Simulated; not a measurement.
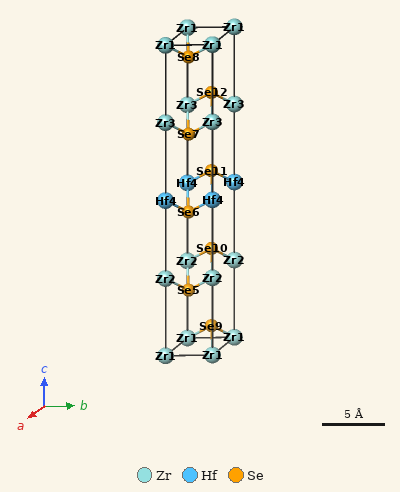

Figure 1. The input geometry (ball-and-stick view of the cell of the calculation, seen at an oblique angle; atoms are numbered from 1 in the order of the input). Near neighbours in the crystal (not all of them lie inside the picture): Zr has 6 Se at 2.70 Å; Hf has 6 Se at 2.69 Å; Se has 3 Zr at 2.70 Å; Se has 3 Hf at 2.69 Å.

Single-point calculation, with input and output: HfZr$_{3}$Se$_{8}$

- system: HfZr$_{3}$Se$_{8}$ (P-3m1, 12 atoms in the cell)
- method: DFT PBE, scalar-relativistic, plane waves, PAW, no spin polarisation

The structure was made by a generator, so it may or may not be a known phase. Figures and captions count atoms from 1; the log counts them from 0 in places.

What the program printed:
```
Warning: checkpoint.read: basis.xc_grid differs: saved 2, current 1 (points along each axis for each point of the dense box; where the key is left out runs that use forces, runs that use the stress, dielectric runs by a finite field, finite-displacement phonons, runs of phonons.displacement_patterns under a GGA or a meta-GGA, phonons by method: dfpt, dielectric runs by the response, runs on support functions, runs on PAW files under a meta-GGA or a hybrid on one, runs at kind: all_electron or under a hybrid on a GGA, runs under a text's formulas of a gradient, and runs on PAW files that evaluate rPW86 or Becke's exchange or LYP's correlation can take a finer level, which can go by the root key accuracy; a number is taken as typed: the saved number, typed, holds this deck to the state's level, where the deck is accepted there); the SCF iterates at this deck's level from the saved density; a trajectory continued from that state goes on on another energy surface; basis.xc_grid: 2, typed and accepted, keeps it on the saved one
Engine: dft, x86_64-unknown-linux-gnu
Pseudopotentials: kind: paw
Pseudopotential: Zr, paw, valence charge 12, recommended cutoff 420 eV (normal), Zr.paw
Pseudopotential: Hf, paw, valence charge 26, recommended cutoff 420 eV (normal), Hf.paw
Pseudopotential: Se, paw, valence charge 16, recommended cutoff 420 eV (normal), Se.paw
Functional definition: PBE
  parameter kappa = 0.804
  parameter beta = 0.06672455060314922
  exchange = pbe_x(kappa = kappa, mu = beta*pi^2/3)
  correlation = pbe_c(beta = beta)
Crystal: 12 atoms, lattice volume = 344.998 Å³
Basis set: ecut = 420 eV, 6753 PW (Γ)
Bands: 114, of which v1, the nominal top of the filled ones, is band 95 counted from 1 (94 counted from 0)
Symmetry: 12 space group operations
Space group: P-3m1 (ITA 164), of the structure as read, at distance tolerance 7.0e-5 Å
k-points: 38 of 288
Non-local potential: Zr, projectors of the file, l = 0: 3, l = 1: 2, l = 2: 2, l = 3: 2
Non-local potential: Hf, projectors of the file, l = 0: 3, l = 1: 2, l = 2: 2, l = 3: 3
Non-local potential: Se, projectors of the file, l = 0: 2, l = 1: 2, l = 2: 3, l = 3: 1
PAW form: soft (Blöchl's): semilocal exchange-correlation on the pseudo side does not see the compensation charge
PAW one-centre angular grid: Zr, 590 points (default); XC on 64 Gauss nodes
PAW one-centre angular grid: Hf, 590 points (default); XC on 64 Gauss nodes
PAW one-centre angular grid: Se, 590 points (default); XC on 64 Gauss nodes
Initial density: read from a saved state, or passed on in memory by an earlier SCF of this step, an earlier step, the calling program or the single point that the run made first
Initial wavefunctions: pseudopotential atomic-orbital guess
Functional: x = pbe(κ = 0.804, μ = 0.2195149727645171), c = pbe(β = 0.06672455060314922)
iter 1 solved again at ethr=1.37e-7 eV; its pass at ethr=3.10e-3 eV (dr2=2.60e-4 eV) is discarded
SCF iter   1: F=—  HF=-72041.766588 eV  |F-HF|=—  |Δ(HF+E_count)|=         —  Δρ=1.80e-6  dr2=2.20e-8  ethr=1.37e-7  ⟨swp⟩=3.9  Hψ=25837  notcnv=0
eigensolver tolerance schedule: the retry pair's looser diagonalisation over-reported the residual by 11836.82 of it (diagonalisation noise at 1.09 of the residual, at the tolerance the schedule requests for it); recorded, not acted on — ethr = c·dr2/N_el stays at c = 1.0e-1
preconditioner: auto → Resta (q_TF=auto, 2.470 Å⁻¹)  ε∞=4.7  [insulator: Δε(μ)=0.411 eV  Ē_g=9.163 eV  σ=0.020 eV  W_gap=1.00  n_scr=98 (ndim 8)  ℏωp=17.7 eV  f_vac=0.188  D(μ)=0.00/eV (n_scr^D=0)  ε∞_Penn≈4.7]
SCF iter   2: F=—  HF=-72041.766823 eV  |F-HF|=—  |Δ(HF+E_count)|=   2.35e-4  Δρ=1.28e-6  dr2=1.20e-8  ethr=1.16e-11  ⟨swp⟩=6.3  Hψ=16565  notcnv=0
SCF iter   3: F=-72041.766823 eV  HF=-72041.766823 eV  |F-HF|=4.25e-9  |Δ(HF+E_count)|=   4.18e-9  Δρ=8.11e-7  dr2=4.34e-9  ethr=6.34e-12  ⟨swp⟩=1.1  Hψ=10159  notcnv=0
SCF 1 converged in 3 iterations: F = -72041.766823 eV  dr2 = 4.34e-9
  greatest PAW one-centre occupation: 1.000 electrons in one spin orbital (limit 2), on the Se atom at site 11 (counted from 0), in its partial waves of l = 2
NSCF: frozen V_eff on 34 k-points
NSCF: frozen V_eff on 34 k-points
NSCF: frozen V_eff on 34 k-points
NSCF: frozen V_eff on 34 k-points
NSCF: frozen V_eff on 7 k-points
NSCF: frozen V_eff on 11 k-points
NSCF: frozen V_eff on 11 k-points
NSCF: frozen V_eff on 11 k-points
NSCF: frozen V_eff on 11 k-points
NSCF: frozen V_eff on 11 k-points
NSCF: frozen V_eff on 3 k-points
SCF converged after 3 iterations
Free energy (F): -72041.766823 eV
Harris-Foulkes:  -72041.766823 eV  (|F-HF|=4.25e-9)
Internal energy: -72041.766823 eV  (E = F + TS)
E sigma→0 (E₀):  -72041.766823 eV
Fermi energy:    7.736408 eV
--- Per-component energies (eV) ---
  E_band       = -3905.933755
  E_kinetic    = 2363.997811
  E_local      = -38404.524336  (includes V_loc(G=0)·N_el)
  E_nonlocal   = -5778.860290
  E_hartree    = 18297.445524
  E_xc         = -1619.960885
  E_vxc        = -1625.571788  (∫ρ·V_xc dr)
  E_paw        = -31074.033163  (= ΣΔE_a)
  E_vpaw       = 2944.141720  (= ΣTr[D̂ρ^β])
  E_aug_tail   = -0.004678  (compensation charges beyond the density's cutoff)
  E_ewald      = -15825.826807
  E_smearing   = -0.000000  (= −TS)
  E_closure    = -0.000000  (closes the sum)
  Σ components = -72041.766823   (vs F -72041.766823, Δ=0.00e0)
--- Band table (eV; the first three rows and the last of 38) ---
  k-point 0: bands = ["-55.0822", "-41.9345", "-41.9345", "-41.9341", "-39.2909", "-39.2909", "-39.2906", "-39.2906", "-39.2853", "-39.2853", "-39.2852", "-39.2852", "-39.2851", "-39.2851", "-39.2851", "-39.2851", "-39.2845", "-39.2845", "-39.2842", "-39.2842", "-39.2830", "-39.2830", "-39.2830", "-39.2830", "-39.2824", "-39.2822", "-39.2789", "-39.2789", "-39.2787", "-39.2787", "-39.2787", "-39.2787", "-39.2787", "-39.2787", "-39.2785", "-39.2784", "-39.2783", "-39.2783", "-39.2766", "-39.2766", "-39.2766", "-39.2766", "-39.2760", "-39.2760", "-23.7204", "-23.6558", "-23.6558", "-19.9685", "-19.9685", "-19.9681", "-19.8638", "-19.8638", "-19.8638", "-19.8638", "-19.8634", "-19.8634", "-5.6853", "-5.4376", "-5.4114", "-5.3801", "-5.1648", "-5.0561", "-5.0302", "-5.0302", "-5.0261", "-5.0261", "-5.0250", "-4.5877", "-4.5386", "-4.5156", "-4.4717", "3.0898", "3.3389", "3.4516", "3.6934", "5.0282", "5.0282", "5.0344", "5.0344", "5.0375", "5.0375", "5.0424", "5.0424", "5.8695", "6.4056", "6.4203", "6.9861", "7.4813", "7.4813", "7.5015", "7.5015", "7.5122", "7.5122", "7.5310", "7.5310", "8.6411", "8.6411", "8.6435", "8.6435", "8.6461", "8.6461", "9.0026", "9.0026", "9.0944", "9.2746", "9.3462", "9.4961", "11.8674", "11.9412", "11.9412", "11.9875", "11.9875", "12.0306", "12.0306"]
  k-point 1: bands = ["-55.0822", "-41.9345", "-41.9345", "-41.9341", "-39.2909", "-39.2909", "-39.2906", "-39.2906", "-39.2853", "-39.2853", "-39.2852", "-39.2852", "-39.2851", "-39.2851", "-39.2851", "-39.2851", "-39.2845", "-39.2845", "-39.2842", "-39.2842", "-39.2830", "-39.2830", "-39.2830", "-39.2830", "-39.2824", "-39.2822", "-39.2789", "-39.2789", "-39.2787", "-39.2787", "-39.2787", "-39.2787", "-39.2787", "-39.2787", "-39.2785", "-39.2784", "-39.2783", "-39.2783", "-39.2766", "-39.2766", "-39.2766", "-39.2766", "-39.2760", "-39.2760", "-23.7204", "-23.6558", "-23.6558", "-19.9685", "-19.9685", "-19.9681", "-19.8638", "-19.8638", "-19.8638", "-19.8638", "-19.8634", "-19.8634", "-5.6853", "-5.4391", "-5.4082", "-5.3818", "-5.1648", "-5.0561", "-5.0302", "-5.0302", "-5.0261", "-5.0261", "-5.0250", "-4.5813", "-4.5559", "-4.4986", "-4.4780", "3.0999", "3.2851", "3.5380", "3.6487", "5.0286", "5.0286", "5.0332", "5.0332", "5.0390", "5.0390", "5.0418", "5.0418", "6.0121", "6.0525", "6.7981", "6.8172", "7.4834", "7.4834", "7.4954", "7.4954", "7.5188", "7.5188", "7.5284", "7.5284", "8.6411", "8.6411", "8.6435", "8.6435", "8.6461", "8.6461", "9.0026", "9.0026", "9.1345", "9.2155", "9.3710", "9.4943", "11.9427", "11.9427", "11.9480", "11.9843", "11.9843", "12.0324", "12.0324"]
  k-point 2: bands = ["-55.0820", "-41.9339", "-41.9339", "-41.9334", "-39.2909", "-39.2909", "-39.2907", "-39.2906", "-39.2853", "-39.2852", "-39.2852", "-39.2852", "-39.2851", "-39.2851", "-39.2851", "-39.2850", "-39.2845", "-39.2845", "-39.2842", "-39.2842", "-39.2830", "-39.2830", "-39.2830", "-39.2830", "-39.2823", "-39.2822", "-39.2789", "-39.2789", "-39.2787", "-39.2787", "-39.2787", "-39.2787", "-39.2786", "-39.2786", "-39.2785", "-39.2784", "-39.2783", "-39.2783", "-39.2766", "-39.2766", "-39.2766", "-39.2766", "-39.2759", "-39.2759", "-23.7187", "-23.6637", "-23.6575", "-19.9656", "-19.9656", "-19.9652", "-19.8761", "-19.8761", "-19.8757", "-19.8664", "-19.8664", "-19.8661", "-5.6239", "-5.3771", "-5.3513", "-5.3203", "-5.1577", "-5.0557", "-5.0300", "-5.0300", "-5.0260", "-5.0258", "-5.0221", "-4.5835", "-4.5359", "-4.5145", "-4.4727", "3.1762", "3.4233", "3.5340", "3.7734", "4.7559", "4.8327", "4.8436", "4.8751", "5.0606", "5.0655", "5.0731", "5.0764", "6.1544", "6.5653", "6.5874", "6.8927", "6.9257", "6.9425", "6.9643", "7.0837", "7.2418", "7.2435", "7.2752", "7.2789", "8.7134", "8.7142", "8.7170", "8.9158", "8.9183", "8.9208", "9.0193", "9.2375", "9.2630", "9.4410", "9.5352", "9.7529", "11.5507", "11.5692", "11.5797", "11.8860", "11.9295", "11.9319", "11.9860"]
  k-point 37: bands = ["-55.0786", "-41.9233", "-41.9233", "-41.9229", "-39.2907", "-39.2906", "-39.2906", "-39.2902", "-39.2852", "-39.2852", "-39.2852", "-39.2850", "-39.2850", "-39.2844", "-39.2844", "-39.2844", "-39.2843", "-39.2843", "-39.2841", "-39.2829", "-39.2829", "-39.2825", "-39.2819", "-39.2819", "-39.2809", "-39.2809", "-39.2787", "-39.2787", "-39.2787", "-39.2785", "-39.2785", "-39.2785", "-39.2785", "-39.2785", "-39.2780", "-39.2780", "-39.2779", "-39.2779", "-39.2765", "-39.2765", "-39.2764", "-39.2764", "-39.2756", "-39.2756", "-23.7366", "-23.7366", "-23.6921", "-19.9872", "-19.9872", "-19.9872", "-19.9872", "-19.9869", "-19.9869", "-19.9197", "-19.9197", "-19.9193", "-5.0791", "-5.0791", "-5.0485", "-5.0413", "-5.0337", "-5.0337", "-5.0194", "-4.3939", "-4.3939", "-4.3723", "-4.3723", "-4.3720", "-4.3720", "-4.3707", "-4.3707", "3.5290", "3.9550", "3.9550", "4.0592", "4.0639", "4.0639", "4.0897", "4.0897", "4.1067", "4.1067", "4.1075", "4.1516", "5.3618", "5.3618", "5.3637", "5.3700", "5.3700", "5.4468", "5.4468", "5.4575", "5.4575", "5.4669", "5.5711", "5.6240", "9.3782", "9.3851", "9.3930", "9.6615", "9.8534", "9.8534", "9.9205", "9.9205", "10.0167", "10.0167", "10.3753", "10.3753", "11.7528", "11.7528", "11.8756", "11.8756", "12.0922", "12.0922", "12.5009"]
```

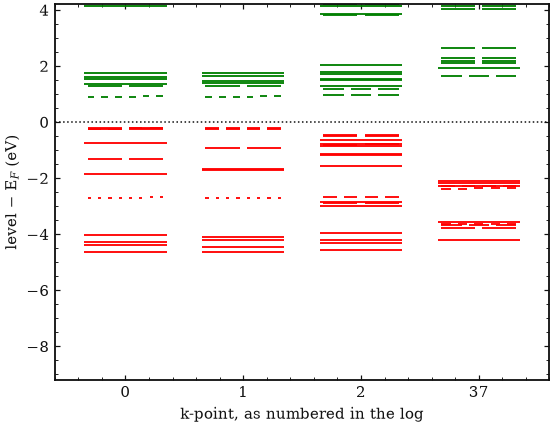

Figure 2. Kohn–Sham levels near the Fermi level (dotted) at the few k-points that the log prints; levels within 0.02 eV of each other stand side by side. Among these points the highest filled and lowest empty levels are 1.11 eV apart; the gap on the full mesh, 0.41 eV, has an edge at a point that isn't printed.

The run was set up as follows.

Input file:
```yaml
crystal:
  lattice:
    - [3.7918739984, 0.0, 0.0]
    - [-1.8959369992, 3.2838592106, 0.0]
    - [0.0, 0.0, 27.7062696526]
  atoms:
    - { symbol: Zr, position: [0.0, 0.0, 0.0] }
    - { symbol: Zr, position: [0.0, 0.0, 0.2487827626] }
    - { symbol: Zr, position: [0.0, 0.0, 0.7512172374] }
    - { symbol: Hf, position: [0.0, 0.0, 0.5] }
    - { symbol: Se, position: [0.6666666667, 0.3333333333, 0.1915389097] }
    - { symbol: Se, position: [0.6666666667, 0.3333333333, 0.4434239387] }
    - { symbol: Se, position: [0.6666666667, 0.3333333333, 0.6939745381] }
    - { symbol: Se, position: [0.6666666667, 0.3333333333, 0.9427548454] }
    - { symbol: Se, position: [0.3333333333, 0.6666666667, 0.0572451546] }
    - { symbol: Se, position: [0.3333333333, 0.6666666667, 0.3060254619] }
    - { symbol: Se, position: [0.3333333333, 0.6666666667, 0.5565760613] }
    - { symbol: Se, position: [0.3333333333, 0.6666666667, 0.8084610903] }
basis:
  ecutwfc: 420
kpoints:
  mp_grid: { grid: [12, 12, 2] }
  band_path: { path: [VBM, CBM], npoints: 2 }
hamiltonian:
  xc: pbe
scf:
  occupations: { method: gaussian, width: 0.02 }
output:
  forces: false
  stress: false
  eigenvalues: true
checkpoint:
  read: start.run
  write: ck
  compress: false
  write_wavefunctions: false
  write_every: 100000
```

Run as:
```bash
dft run input.yaml --threads 1 --pin off --max-ram 2560MiB --backend cpu --events-out ev --progress --plain --runs-dir out
```

Results in brief:

| quantity | value |
| --- | --- |
| outcome | converged |
| space group (tolerance 0.01 Å) | P-3m1 (164) |
| electrons treated | 190 |
| free energy | −72041.7668 eV |
| Fermi energy | 7.736 eV |
| gap on the k-point mesh | 0.41 eV |
| gap on the band path | 0.41 eV |
| hardware | 1 thread of Intel Xeon @ 2.50GHz (Skylake/Cascade Lake), 32 GiB of memory available, shared host |
| wall time | 3.5 min |
| peak memory | 1.3 GiB |

Notes:

Spin–orbit coupling is left out, which matters for Hf.
